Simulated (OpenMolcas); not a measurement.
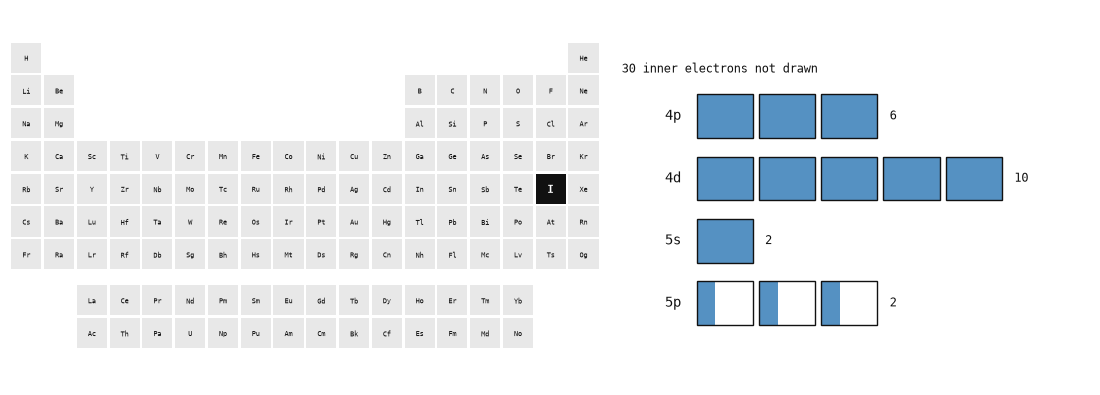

Fig. 1: Left, the place of iodine in the periodic table; right, the outer shells of the leading configuration of the lowest level: a box for each of the 2l + 1 orbitals, shaded by the share of the shell that is filled, with the electron count at the right.

Multiconfigurational calculation, with input and output: I³⁺

- system: I³⁺.
- method: state-averaged SS-RASPT2, IPEA shift 0.35, sigma2 shift 0.4 hartree, closed shells 4s 4p 4d correlated, active space 4 electrons in the shells 5s 5p 5d; RAS3 5d with at most 2 electrons, basis ANO-R1, X2C scalar Hamiltonian, spin-orbit coupling by RASSI with atomic mean-field integrals (OpenMolcas)

## Key numbers

- outcome: converged
- lowest level: 5s² 5p² ³P₀
- first excited level: 5s² 5p² ³P₁, 6,324 cm⁻¹
- energy of the lowest spin-free term: −7111.07070 hartree
- energy of the lowest spin-orbit level: −7111.11564 hartree
- CASPT2 correlation energy: −0.3854 hartree
- largest spread among components of a term: 23.2 cm⁻¹
- lowest reference weight: 0.937
- hardware: 1 thread of Arm Neoverse V1, 24 GiB of memory available, shared host
- wall time: 20 s

## Remarks

To bear in mind: extra active shells serve correlation only, their own levels not computed; small basis contracted for the neutral atom, rough for a high charge; only configurations of the active space are included.

## The input
```
&GATEWAY
Coord
1

I 0.0 0.0 0.0
Basis=ANO-R1
Group=XYZ
NoMove
AngMom=0.0 0.0 0.0
AMFI
&SEWARD
&RASSCF
FileOrb=start.orb
Symmetry=1
Spin=3
nActEl=4 0 0
Inactive=14 9
Ras2=1 3
CIRoot=6 6 1
SDav=6
CIMx=300
Iter=120 100
PrWF=0.3
OrbListing=Nothing
MaxOrb=0
Atom
>>> COPY $Project.JobIph JOBPRE
&RASSCF
FileOrb=start.orb
Symmetry=1
Spin=3
nActEl=4 0 2
Inactive=14 9
Ras2=1 3
Ras3=5 0
CIRoot=6 6 1
SDav=211
CIMx=300
Iter=120 100
PrWF=0.3
OrbListing=Nothing
MaxOrb=0
Thrs=2.0e-7 1.0e-1 5.0e-4
Atom
>>> COPY $Project.JobIph JOB001
&RASSCF
FileOrb=start.orb
Symmetry=1
Spin=1
nActEl=4 0 2
Inactive=14 9
Ras2=1 3
Ras3=5 0
CIRoot=11 11 1
SDav=192
CIMx=300
Iter=120 100
PrWF=0.3
OrbListing=Nothing
MaxOrb=0
Thrs=2.0e-7 1.0e-1 5.0e-4
Atom
>>> COPY $Project.JobIph JOB002
&RASSCF
FileOrb=start.orb
Symmetry=2
Spin=5
nActEl=4 0 2
Inactive=14 9
Ras2=1 3
Ras3=5 0
CIRoot=1 1 1
SDav=36
CIMx=300
Iter=120 100
PrWF=0.3
OrbListing=Nothing
MaxOrb=0
Thrs=2.0e-7 1.0e-1 5.0e-4
Atom
>>> COPY $Project.JobIph JOB003
&RASSCF
FileOrb=start.orb
Symmetry=2
Spin=3
nActEl=4 0 2
Inactive=14 9
Ras2=1 3
Ras3=5 0
CIRoot=9 9 1
SDav=174
CIMx=300
Iter=120 100
PrWF=0.3
OrbListing=Nothing
MaxOrb=0
Thrs=2.0e-7 1.0e-1 5.0e-4
Atom
>>> COPY $Project.JobIph JOB004
&RASSCF
FileOrb=start.orb
Symmetry=2
Spin=1
nActEl=4 0 2
Inactive=14 9
Ras2=1 3
Ras3=5 0
CIRoot=8 8 1
SDav=138
CIMx=300
Iter=120 100
PrWF=0.3
OrbListing=Nothing
MaxOrb=0
Thrs=2.0e-7 1.0e-1 5.0e-4
Atom
>>> COPY $Project.JobIph JOB005
&RASSI
NrOfJobIphs=5 6 11 1 9 8
1 2 3 4 5 6
1 2 3 4 5 6 7 8 9 10 11
1
1 2 3 4 5 6 7 8 9
1 2 3 4 5 6 7 8
IphNames
JOB001
JOB002
JOB003
JOB004
JOB005
EJob
SpinOrbit
DIPRint=1.0
SOCoupling=1000.0
Subsets=2
MEES
Property=10
'ANGMOM' 1 'ANGMOM' 2 'ANGMOM' 3 'MLTPL  1' 1 'MLTPL  1' 2 'MLTPL  1' 3
'AMFI' 1 'AMFI' 2 'AMFI' 3 'MLTPL  2' 6
SOProperty=3
'ANGMOM' 1 'ANGMOM' 2 'ANGMOM' 3
>>> COPY JOB001 $Project.JobIph
&CASPT2
Multistate=6 1 2 3 4 5 6
NoMult
Frozen=8 6
IPEA=0.35
Sig2=0.4
MaxIter=60
WThr=0.0 0.3 0.05
PrWF=0.5
NoMix
>>> COPY JOB002 $Project.JobIph
&CASPT2
Multistate=11 1 2 3 4 5 6 7 8 9 10 11
NoMult
Frozen=8 6
IPEA=0.35
Sig2=0.4
MaxIter=60
WThr=0.0 0.3 0.05
PrWF=0.5
NoMix
>>> COPY JOB003 $Project.JobIph
&CASPT2
Multistate=1 1
Frozen=8 6
IPEA=0.35
Sig2=0.4
MaxIter=60
WThr=0.0 0.3 0.05
PrWF=0.5
NoMix
>>> COPY JOB004 $Project.JobIph
&CASPT2
Multistate=9 1 2 3 4 5 6 7 8 9
NoMult
Frozen=8 6
IPEA=0.35
Sig2=0.4
MaxIter=60
WThr=0.0 0.3 0.05
PrWF=0.5
NoMix
>>> COPY JOB005 $Project.JobIph
&CASPT2
Multistate=8 1 2 3 4 5 6 7 8
NoMult
Frozen=8 6
IPEA=0.35
Sig2=0.4
MaxIter=60
WThr=0.0 0.3 0.05
PrWF=0.5
NoMix
```

The file start.orb holds starting orbitals from an earlier step. A driver script formed the levels outside the program, from RASSI's spin-orbit matrix and the CASPT2 energies (for multi-state variants, the effective Hamiltonian), averaged over the components of each term or state. The log and the time are those of the CASPT2 step.

Run as:
```bash
OMP_NUM_THREADS=1 MOLCAS_MEM=2252 MOLCAS_PROJECT=a pymolcas a.inp > a.log  # once for each step of the input, in one work folder
```

## The program's output (extracts)
```
--- CASPT2 ---
Orbital specifications:
      -----------------------

      Symmetry species                           1   2
                                                ag  au
      Frozen orbitals                            8   6
      Inactive orbitals                          6   3
      Active orbitals                            6   3
      Secondary orbitals                         1  10
      Deleted orbitals                           0   0
      Number of basis functions                 21  22
Type of calculation                        SS-CASPT2
      Fock operator                              state-specific
      IPEA shift                                 0.35
      Real shift                                 0.00
      Imaginary shift                            0.00
      Sigma^2 regularizer                        0.40
      The input orbitals will be transformed to quasi-canonical
Reference energy:       -7110.6852645228
      E2 (Non-variational):      -0.3854342082
      Shift correction:          -0.0000000728
      E2 (Variational):          -0.3854342810
      Total energy:           -7111.0706988038
      Residual norm:              0.0000001986
      Reference weight:           0.95090
      Contributions to the CASPT2 correlation energy
      Active & Virtual Only:         -0.0036553060
      One Inactive Excited:          -0.0762064942
      Two Inactive Excited:          -0.3055724081
Reference energy:       -7110.6852645228
      E2 (Non-variational):      -0.3854344497
      Shift correction:          -0.0000000728
      E2 (Variational):          -0.3854345225
      Total energy:           -7111.0706990453
      Residual norm:              0.0000001986
      Reference weight:           0.95090
      Contributions to the CASPT2 correlation energy
      Active & Virtual Only:         -0.0036555377
      One Inactive Excited:          -0.0762065039
      Two Inactive Excited:          -0.3055724081
::    CASPT2 Root  1     Total energy:  -7111.07069880
::    CASPT2 Root  2     Total energy:  -7111.07069905
::    CASPT2 Root  3     Total energy:  -7111.07069917
::    CASPT2 Root  4     Total energy:  -7110.15098729
::    CASPT2 Root  5     Total energy:  -7110.15098590
::    CASPT2 Root  6     Total energy:  -7110.15098770
--- CASPT2 ---
Orbital specifications:
      -----------------------

      Symmetry species                           1   2
                                                ag  au
      Frozen orbitals                            8   6
      Inactive orbitals                          6   3
      Active orbitals                            6   3
      Secondary orbitals                         1  10
      Deleted orbitals                           0   0
      Number of basis functions                 21  22
Type of calculation                        SS-CASPT2
      Fock operator                              state-specific
      IPEA shift                                 0.35
      Real shift                                 0.00
      Imaginary shift                            0.00
      Sigma^2 regularizer                        0.40
      The input orbitals will be transformed to quasi-canonical
Reference energy:       -7110.6325711902
      E2 (Non-variational):      -0.3873646952
      Shift correction:          -0.0000002447
      E2 (Variational):          -0.3873649399
      Total energy:           -7111.0199361301
      Residual norm:              0.0000001565
      Reference weight:           0.95025
      Contributions to the CASPT2 correlation energy
      Active & Virtual Only:         -0.0051049335
      One Inactive Excited:          -0.0766549422
      Two Inactive Excited:          -0.3056048196
Reference energy:       -7110.6325711902
      E2 (Non-variational):      -0.3873637040
      Shift correction:          -0.0000002409
      E2 (Variational):          -0.3873639449
      Total energy:           -7111.0199351351
      Residual norm:              0.0000001538
      Reference weight:           0.95025
      Contributions to the CASPT2 correlation energy
      Active & Virtual Only:         -0.0051047356
      One Inactive Excited:          -0.0766539503
      Two Inactive Excited:          -0.3056050181
::    CASPT2 Root  1     Total energy:  -7111.01993613
::    CASPT2 Root  2     Total energy:  -7111.01993514
::    CASPT2 Root  3     Total energy:  -7111.01993597
::    CASPT2 Root  4     Total energy:  -7111.01992835
::    CASPT2 Root  5     Total energy:  -7111.01993897
::    CASPT2 Root  6     Total energy:  -7110.95092748
::    CASPT2 Root  7     Total energy:  -7110.12553388
::    CASPT2 Root  8     Total energy:  -7110.12550242
::    CASPT2 Root  9     Total energy:  -7110.12553720
::    CASPT2 Root 10     Total energy:  -7110.12551597
::    CASPT2 Root 11     Total energy:  -7110.12550534
--- CASPT2 ---
Orbital specifications:
      -----------------------

      Symmetry species                           1   2
                                                ag  au
      Frozen orbitals                            8   6
      Inactive orbitals                          6   3
      Active orbitals                            6   3
      Secondary orbitals                         1  10
      Deleted orbitals                           0   0
      Number of basis functions                 21  22
Type of calculation                        SS-CASPT2
      Fock operator                              state-specific
      IPEA shift                                 0.35
      Real shift                                 0.00
      Imaginary shift                            0.00
      Sigma^2 regularizer                        0.40
      The input orbitals will be transformed to quasi-canonical
Reference energy:       -7110.4058134999
      E2 (Non-variational):      -0.3654917740
      Shift correction:           0.0000000455
      E2 (Variational):          -0.3654917284
      Total energy:           -7110.7713052283
      Residual norm:              0.0000007798
      Reference weight:           0.95442
      Contributions to the CASPT2 correlation energy
      Active & Virtual Only:         -0.0016258183
      One Inactive Excited:          -0.0590729678
      Two Inactive Excited:          -0.3047929879
::    CASPT2 Root  1     Total energy:  -7110.77130523
--- CASPT2 ---
Orbital specifications:
      -----------------------

      Symmetry species                           1   2
                                                ag  au
      Frozen orbitals                            8   6
      Inactive orbitals                          6   3
      Active orbitals                            6   3
      Secondary orbitals                         1  10
      Deleted orbitals                           0   0
      Number of basis functions                 21  22
Type of calculation                        SS-CASPT2
      Fock operator                              state-specific
      IPEA shift                                 0.35
      Real shift                                 0.00
      Imaginary shift                            0.00
      Sigma^2 regularizer                        0.40
      The input orbitals will be transformed to quasi-canonical
Reference energy:       -7110.2739584139
      E2 (Non-variational):      -0.3738797261
      Shift correction:          -0.0000014843
      E2 (Variational):          -0.3738812104
      Total energy:           -7110.6478396243
      Residual norm:              0.0000002590
      Reference weight:           0.95160
      Contributions to the CASPT2 correlation energy
      Active & Virtual Only:         -0.0041952286
      One Inactive Excited:          -0.0651702304
      Two Inactive Excited:          -0.3045142671
Reference energy:       -7110.2739584139
      E2 (Non-variational):      -0.3738509810
      Shift correction:          -0.0000014670
      E2 (Variational):          -0.3738524480
      Total energy:           -7110.6478108619
      Residual norm:              0.0000002583
      Reference weight:           0.95161
      Contributions to the CASPT2 correlation energy
      Active & Virtual Only:         -0.0041936446
      One Inactive Excited:          -0.0651430943
      Two Inactive Excited:          -0.3045142421
::    CASPT2 Root  1     Total energy:  -7110.64783962
::    CASPT2 Root  2     Total energy:  -7110.64781086
::    CASPT2 Root  3     Total energy:  -7110.64773817
::    CASPT2 Root  4     Total energy:  -7110.64781634
::    CASPT2 Root  5     Total energy:  -7110.64773385
::    CASPT2 Root  6     Total energy:  -7110.58752588
::    CASPT2 Root  7     Total energy:  -7110.58752554
::    CASPT2 Root  8     Total energy:  -7110.58756736
::    CASPT2 Root  9     Total energy:  -7110.48954779
--- CASPT2 ---
Orbital specifications:
      -----------------------

      Symmetry species                           1   2
                                                ag  au
      Frozen orbitals                            8   6
      Inactive orbitals                          6   3
      Active orbitals                            6   3
      Secondary orbitals                         1  10
      Deleted orbitals                           0   0
      Number of basis functions                 21  22
Type of calculation                        SS-CASPT2
      Fock operator                              state-specific
      IPEA shift                                 0.35
      Real shift                                 0.00
      Imaginary shift                            0.00
      Sigma^2 regularizer                        0.40
      The input orbitals will be transformed to quasi-canonical
Reference energy:       -7110.1374072850
      E2 (Non-variational):      -0.3893498421
      Shift correction:          -0.0000088905
      E2 (Variational):          -0.3893587326
      Total energy:           -7110.5267660176
      Residual norm:              0.0000001995
      Reference weight:           0.94734
      Contributions to the CASPT2 correlation energy
      Active & Virtual Only:         -0.0052587225
      One Inactive Excited:          -0.0800633951
      Two Inactive Excited:          -0.3040277245
Reference energy:       -7110.1374072850
      E2 (Non-variational):      -0.3893691619
      Shift correction:          -0.0000088150
      E2 (Variational):          -0.3893779769
      Total energy:           -7110.5267852619
      Residual norm:              0.0000002009
      Reference weight:           0.94734
      Contributions to the CASPT2 correlation energy
      Active & Virtual Only:         -0.0052549241
      One Inactive Excited:          -0.0800864904
      Two Inactive Excited:          -0.3040277474
::    CASPT2 Root  1     Total energy:  -7110.52676602
::    CASPT2 Root  2     Total energy:  -7110.52678526
::    CASPT2 Root  3     Total energy:  -7110.52671983
::    CASPT2 Root  4     Total energy:  -7110.52671915
::    CASPT2 Root  5     Total energy:  -7110.52676990
::    CASPT2 Root  6     Total energy:  -7110.44200182
::    CASPT2 Root  7     Total energy:  -7110.44200209
::    CASPT2 Root  8     Total energy:  -7110.44200433
```

## Spin-orbit levels, grouped by J and assigned

| Configuration | Level | E (cm⁻¹) | LS purity (%) | Landé g |
| --- | --- | --- | --- | --- |
| 5s² 5p² | ³P₀ | 0 | 93 | – |
| 5s² 5p² | ³P₁ | 6,324 | 100 | 1.501 |
| 5s² 5p² | ³P₂ | 10,930 | 80 | 1.403 |
| 5s² 5p² | ¹D₂ | 23,460 | 80 | 1.098 |
| 5s² 5p² | ¹S₀ | 38,930 | 93 | – |
| 5s 5p³ | ⁵S°₂ | 74,370 | 97 | 1.986 |
| 5s 5p³ | ³D°₁ | 100,100 | 90 | 0.590 |
| 5s 5p³ | ³D°₂ | 100,500 | 88 | 1.211 |
| 5s 5p³ | ³D°₃ | 102,900 | 100 | 1.334 |
| 5s 5p³ | ³P°₀ | 115,900 | 100 | – |
| 5s 5p³ | ³P°₁ | 116,500 | 89 | 1.435 |
| 5s 5p³ | ³P°₂ | 117,500 | 75 | 1.414 |

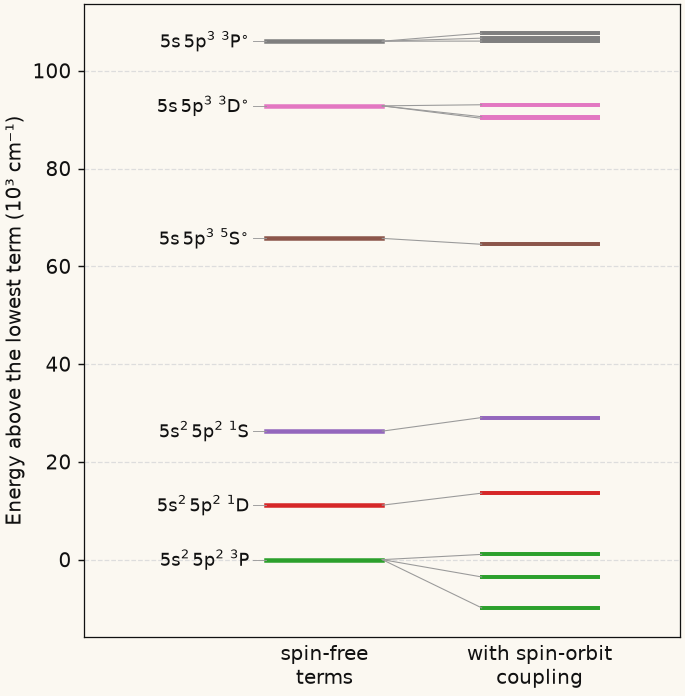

Fig. 2: Terms of I³⁺ without and with spin-orbit coupling; the J values are left off. 5s² 5p² ³P (at 0) splits over 10,900 cm⁻¹ into J = 0, 1, 2 from the bottom up (normal); 5s² 5p² ¹D (at 11,100 cm⁻¹) gives the one level J = 2; 5s² 5p² ¹S (at 26,300 cm⁻¹) gives the one level J = 0; 5s 5p³ ⁵S° (at 65,700 cm⁻¹) gives the one level J = 2; 5s 5p³ ³D° (at 92,800 cm⁻¹) splits over 2,780 cm⁻¹ into J = 1, 2, 3 from the bottom up (normal); 5s 5p³ ³P° (at 106,000 cm⁻¹) splits over 1,610 cm⁻¹ into J = 0, 1, 2 from the bottom up (normal). The ground level lies 9,860 cm⁻¹ below the lowest term.

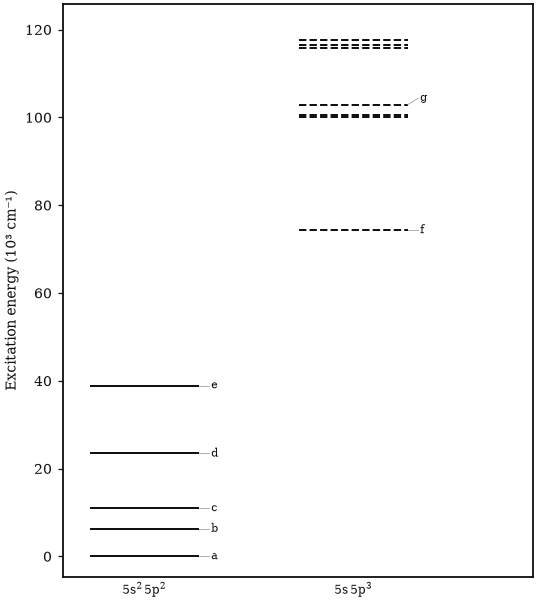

Fig. 3: The lowest computed levels of I³⁺, 7 of them lettered. a: 5s² 5p² ³P₀ at 0; b: 5s² 5p² ³P₁ at 6,320 cm⁻¹; c: 5s² 5p² ³P₂ at 10,900 cm⁻¹; d: 5s² 5p² ¹D₂ at 23,500 cm⁻¹; e: 5s² 5p² ¹S₀ at 38,900 cm⁻¹; f: 5s 5p³ ⁵S°₂ at 74,400 cm⁻¹; g: 5s 5p³ ³D°₃ at 103,000 cm⁻¹.
